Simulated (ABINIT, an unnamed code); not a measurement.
# Quasiparticle gap of LiH2N (P-42_1m) in ABINIT

Aim: the G0W0 gap of LiH2N (P-42_1m) on LDA, step by step.

Calculated with ABINIT 10.8.3; LDA and many-body steps on it, plane waves.

## Step 1: Starting point

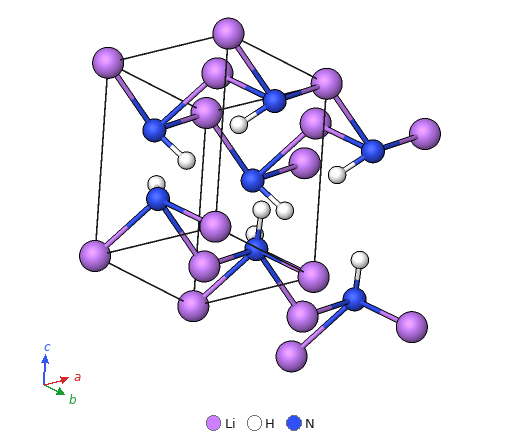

Start, viewed from a free direction; lithium purple, hydrogen white, nitrogen blue. 1×2×1 cells are drawn. Some periodic images of atoms are drawn too.

The cell and positions are those that the Materials Project relaxed with its own functionals (PBE, PBE+U or r2SCAN), kept fixed.

## Step 2: Ground state

This step: ABINIT 10.8.3; DFT, LDA, plane waves, norm-conserving pseudopotentials.

The ground-state density comes first.

Input file run.abi:

```
acell 3*1.0 Angstrom
rprim 
  3.549629640000 0.000000000000 0.000000000000
  0.000000000000 3.549629640000 0.000000000000
  0.000000000000 0.000000000000 4.747717750000
ntypat 3
znucl 3 1 7
natom 8
typat 1 1 2 2 2 2 3 3
xred 
  0.500000000000 0.500000000000 0.000000000000
  0.000000000000 0.000000000000 0.000000000000
  0.155680380000 0.655680380000 0.640877360000
  0.344319620000 0.155680380000 0.359122640000
  0.844319620000 0.344319620000 0.640877360000
  0.655680380000 0.844319620000 0.359122640000
  0.000000000000 0.500000000000 0.780522380000
  0.500000000000 0.000000000000 0.219477620000
pp_dirpath "pseudos"
pseudos "Li.upf, H.upf, N.upf"
ecut 36
ngkpt 6 6 4
nshiftk 1
shiftk 0 0 0
kptopt 1
chksymbreak 0
nband 18
occopt 1
tolvrs 1e-10
nstep 60
prtwf 0
optforces 0
optstress 0
indata_prefix "in"
outdata_prefix "out"
tmpdata_prefix "tmp"
```

Command:

```
$ OMP_NUM_THREADS=1 mpirun -n 4 abinit run.abi > log
```

Numbers of over 12 decimals in the logs are rounded to 6 here.

What it wrote:

```text
.Version 10.8.3 of ABINIT. v10.8.2 released Aug 2026.

 Symmetries : space group P-4 2_1 m (#113); Bravais tP (primitive tetrag.)
================================================================================
 Values of the parameters that define the memory need of the present run
     intxc =       0    ionmov =       0      iscf =       7    lmnmax =       4
     lnmax =       4     mgfft =      50  mpssoang =       2    mqgrid =    3001
     natom =       8  nloc_mem =       1    nspden =       1   nspinor =       1
    nsppol =       1      nsym =       8    n1xccc =    2501    ntypat =       3
    occopt =       1   xclevel =       1
-    mband =          18        mffmem =           1         mkmem =           8
       mpw =        4191          nfft =       80000          nkpt =          30
================================================================================
  Rough estimation (10% accuracy) of disk space for files :
================================================================================

--------------------------------------------------------------------------------
------------- Echo of variables that govern the present computation ------------
--------------------------------------------------------------------------------
 -outvars: echo values of preprocessed input variables --------
            acell      1.8897261259E+00  1.8897261259E+00  1.8897261259E+00 Bohr

      chksymbreak           0
             ecut      3.60000000E+01 Hartree
-          fftalg         312

              ixc       -1012
              kpt      0.00000000E+00  0.00000000E+00  0.00000000E+00
                       1.66666667E-01  0.00000000E+00  0.00000000E+00
                       3.33333333E-01  0.00000000E+00  0.00000000E+00
                       5.00000000E-01  0.00000000E+00  0.00000000E+00
                       1.66666667E-01  1.66666667E-01  0.00000000E+00
                       3.33333333E-01  1.66666667E-01  0.00000000E+00
                       5.00000000E-01  1.66666667E-01  0.00000000E+00
                       3.33333333E-01  3.33333333E-01  0.00000000E+00
                       5.00000000E-01  3.33333333E-01  0.00000000E+00
   [... 19 further rows ...]
                       5.00000000E-01  3.33333333E-01  5.00000000E-01
                       5.00000000E-01  5.00000000E-01  5.00000000E-01
         kptrlatt        6    0    0      0    6    0      0    0    4
          kptrlen      3.58875451E+01
P           mkmem           8
            natom           8
            nband          18
            ngfft          40      40      50
             nkpt          30
            nstep          60
             nsym           8
           ntypat           3
              occ      2.000000  2.000000  2.000000  2.000000  2.000000  2.000000
                       2.000000  2.000000  2.000000  2.000000  0.000000  0.000000
                       0.000000  0.000000  0.000000  0.000000  0.000000  0.000000
        optforces           0
        optstress           0
            prtwf           0
            rprim      3.5496296400E+00  0.0000000000E+00  0.0000000000E+00
[...]
spgroup         113

           tolvrs      1.00000000E-10

             xred      5.0000000000E-01  5.0000000000E-01  0.0000000000E+00
[...]
znucl        3.00000    1.00000    7.00000

================================================================================

 chkinp: Checking input parameters for consistency.

================================================================================
== DATASET  1 ==================================================================
-   mpi_nproc: 4, omp_nthreads: 1 (-1 if OMP is not activated)

--- !DatasetInfo
iteration_state: {dtset: 1, }
dimensions: {natom: 8, nkpt: 30, mband: 18, nsppol: 1, nspinor: 1, nspden: 1, mpw: 4191, }
cutoff_energies: {ecut:  36.0, pawecutdg:  -1.0, }
electrons: {nelect:   2.00000000E+01, charge:   0.00000000E+00, occopt:   1.00000000E+00, tsmear:   1.00000000E-02, }

 Real(R)+Recip(G) space primitive vectors, cartesian coordinates (Bohr,Bohr^-1):
 R(1)=  6.7078279  0.0000000  0.0000000  G(1)=  0.1490796  0.0000000  0.0000000
 R(2)=  0.0000000  6.7078279  0.0000000  G(2)=  0.0000000  0.1490796  0.0000000
 R(3)=  0.0000000  0.0000000  8.9718863  G(3)=  0.0000000  0.0000000  0.1114593
 Unit cell volume ucvol=  4.0368962E+02 bohr^3
 Angles (23,13,12)=  9.00000000E+01  9.00000000E+01  9.00000000E+01 degrees

 getcut: wavevector=  0.0000  0.0000  0.0000  ngfft=  40  40  50
         ecut(hartree)=     36.000   => boxcut(ratio)=   2.06334

--- Pseudopotential description ------------------------------------------------
- Li Generated using ONCVPSP code by D. R. Hamann
-  3.00000   3.00000  180309                  znucl, zion, pspdat
12 -1012 1 -1 1944                            pspcod,pspxc,lmax,lloc,mmax
     nproj     2     2
  pspatm : epsatm=    2.61415252
         --- l  ekb(1:nproj) -->
[...]
pspatm: atomic psp has been read  and splines computed

- H Generated using ONCVPSP code by D. R. Hamann
-  1.00000   1.00000  180309                  znucl, zion, pspdat
12 -1012 1 -1 1180                            pspcod,pspxc,lmax,lloc,mmax
     nproj     2     1
  pspatm : epsatm=    0.35439867
         --- l  ekb(1:nproj) -->
[...]
1   -0.275071
 pspatm: atomic psp has been read  and splines computed

- N Generated using ONCVPSP code by D. R. Hamann
-  7.00000   5.00000  180309                  znucl, zion, pspdat
12 -1012 1 -1 1058                            pspcod,pspxc,lmax,lloc,mmax
     nproj     2     2
  pspatm : epsatm=    5.30777321
         --- l  ekb(1:nproj) -->
[...]
pspatm: atomic psp has been read  and splines computed

   3.45228922E+02                                ecore*ucvol(ha*bohr**3)
--------------------------------------------------------------------------------

_setup2: Arith. and geom. avg. npw (full set) are    4164.674    4164.657

================================================================================

--- !BeginCycle
iteration_state: {dtset: 1, }
solver: {iscf: 7, nstep: 60, nline: 4, wfoptalg: 0, }
tolerances: {tolvrs: 1.00E-10, }

     iter   Etot(hartree)      deltaE(h)  residm     vres2
 ETOT  1  -37.000812878752    -3.700E+01 4.802E-02 1.927E+03
 ETOT  2  -37.088063670740    -8.725E-02 2.203E-02 9.791E+02
 ETOT  3  -37.407271211831    -3.192E-01 6.754E-03 5.701E+01
 ETOT  4  -37.414246205120    -6.975E-03 2.101E-03 2.459E+00
 ETOT  5  -37.414779981542    -5.338E-04 2.423E-04 6.476E-02
 ETOT  6  -37.414783250965    -3.269E-06 1.167E-04 3.216E-03
 ETOT  7  -37.414783540780    -2.898E-07 1.610E-04 3.915E-05
 ETOT  8  -37.414783552457    -1.168E-08 8.028E-05 4.541E-06
 ETOT  9  -37.414783552979    -5.218E-10 1.176E-04 7.849E-08
 ETOT 10  -37.414783553005    -2.643E-11 7.497E-05 2.177E-09
 ETOT 11  -37.414783553008    -2.352E-12 8.157E-05 1.613E-11

 At SCF step   11       vres2   =  1.61E-11 < tolvrs=  1.00E-10 =>converged.

--- !ResultsGS
iteration_state: {dtset: 1, }
comment   : Summary of ground state results
lattice_vectors:
- [  6.7078279,   0.0000000,   0.0000000, ]
- [  0.0000000,   6.7078279,   0.0000000, ]
- [  0.0000000,   0.0000000,   8.9718863, ]
lattice_lengths: [   6.70783,    6.70783,    8.97189, ]
lattice_angles: [ 90.000,  90.000,  90.000, ] # degrees, (23, 13, 12)
lattice_volume:   4.0368962E+02
convergence: {deltae: -2.352E-12, res2:  1.613E-11, residm:  8.157E-05, diffor:  0.000E+00, }
etotal    :  -3.74147836E+01
entropy   :   0.00000000E+00
fermie    :  -7.34908751E-03
cartesian_stress_tensor: null
pressure_GPa: null
xred      :
- [  5.0000E-01,   5.0000E-01,   0.0000E+00, Li]
- [  0.0000E+00,   0.0000E+00,   0.0000E+00, Li]
- [  1.5568E-01,   6.5568E-01,   6.4088E-01,  H]
- [  3.4432E-01,   1.5568E-01,   3.5912E-01,  H]
- [  8.4432E-01,   3.4432E-01,   6.4088E-01,  H]
- [  6.5568E-01,   8.4432E-01,   3.5912E-01,  H]
- [  0.0000E+00,   5.0000E-01,   7.8052E-01,  N]
- [  5.0000E-01,   0.0000E+00,   2.1948E-01,  N]
cartesian_forces: null
force_length_stats: {min: null, max: null, mean: null, }

 Integrated electronic density in atomic spheres:
 ------------------------------------------------
 Atom  Sphere_radius  Integrated_density
[...]
================================================================================

 ----iterations are completed or convergence reached----

 Mean square residual over all n,k,spin=   34.580E-08; max=  81.569E-06
 reduced coordinates (array xred) for    8 atoms
[...]
0.344319620000      0.155680380000      0.359122640000
       0.844319620000      0.344319620000      0.640877360000
       0.655680380000      0.844319620000      0.359122640000
       0.000000000000      0.500000000000      0.780522380000
       0.500000000000      0.000000000000      0.219477620000
 rms dE/dt=  0.0000E+00; max dE/dt=  0.0000E+00; dE/dt below (all hartree)
    1       0.000000000000      0.000000000000      0.000000000000
    2       0.000000000000      0.000000000000      0.000000000000
    3       0.000000000000      0.000000000000      0.000000000000
    4       0.000000000000      0.000000000000      0.000000000000
    5       0.000000000000      0.000000000000      0.000000000000
    6       0.000000000000      0.000000000000      0.000000000000
    7       0.000000000000      0.000000000000      0.000000000000
    8       0.000000000000      0.000000000000      0.000000000000

 cartesian coordinates (angstrom) at end:
    1      1.774815     1.774815     0.000000
    2      0.000000     0.000000     0.000000
    3      0.552608     2.327423     3.042705
    4      1.222207     0.552608     1.705013
    5      2.997022     1.222207     3.042705
    6      2.327423     2.997022     1.705013
    7      0.000000     1.774815     3.705700
    8      1.774815     0.000000     1.042018
 length scales=  1.889726125908  1.889726125908  1.889726125908 bohr
              =  1.000000000000  1.000000000000  1.000000000000 angstroms
 prteigrs : about to open file out_EIG
 Fermi (or HOMO) energy (hartree) =  -0.00735   Average Vxc (hartree)=  -0.33759
 Eigenvalues (hartree) for nkpt=  30  k points:
 kpt#   1, nband= 18, wtk=  0.00694, kpt=  0.0000  0.0000  0.0000 (reduced coord)
  -1.56049   -1.55612   -0.55965   -0.52869   -0.20158   -0.20158   -0.14000   -0.06065
  -0.00735   -0.00735    0.11423    0.18086    0.33624    0.33624    0.34396    0.41635
   0.45658    0.46331
 prteigrs : prtvol=0 or 1, do not print more k-points.

--- !EnergyTerms
iteration_state     : {dtset: 1, }
comment             : Components of total free energy in Hartree
kinetic             :  2.70168939139548E+01
hartree             :  1.10969349913793E+01
xc                  : -1.07345001479950E+01
Ewald energy        : -1.95233349004813E+01
psp_core            :  8.55184053147499E-01
local_psp           : -3.44723913936120E+01
non_local_psp       : -1.16535700694011E+01
total_energy        : -3.74147835530077E+01
total_energy_eV     : -1.01810812657067E+03
band_energy         : -9.81272432865733E+00

== END DATASET(S) ==============================================================
================================================================================

 -outvars: echo values of variables after computation  --------
           etotal     -3.7414783553E+01
            nband          18
             nkpt          30
          spgroup         113
 [... the other variables as echoed above ...]

 Calculation completed.
```

Elapsed: 33 s, on 4 MPI ranks of Intel Xeon Platinum 8259CL at 2.50GHz (Skylake/Cascade Lake), shared host; peak memory 0.37 GiB.

This step gave:

* total energy: -1018.1081 eV
* gap: 3.308 eV
* k of the valence top: 0, 0, 0
* k of the conduction bottom: 0, 0, 0
* least direct gap: 3.308 eV

The gap is direct, at Γ.

(Continued in part 2 of 3.)

[Paths, hosts, dates, memory and timing lines, banners, echoed tables and standing remarks are left out of the program output.]

[Logs are printed without paths, hosts, clocks, repeated set-up lines and the standing remarks that a program may print on its own settings, such as how far it seeks lower states.]

[Runs of the session that timed out or met a known fault of the program may be left out.]

[Hosts, paths, dates, database ids (printed as entryN), source tags and the programs' standing remarks are cut or masked in the printed files.]

[G0W0 gaps are taken among the corrected bands and points alone; a level outside them can change the order at an edge.]

[Where the unnamed code stands beside ABINIT at settings called matched, ABINIT's density can come from a denser mesh and the files from another edition; pairs whose starting gaps differed by over 0.03 eV were left out, so agreement reads better than it is.]
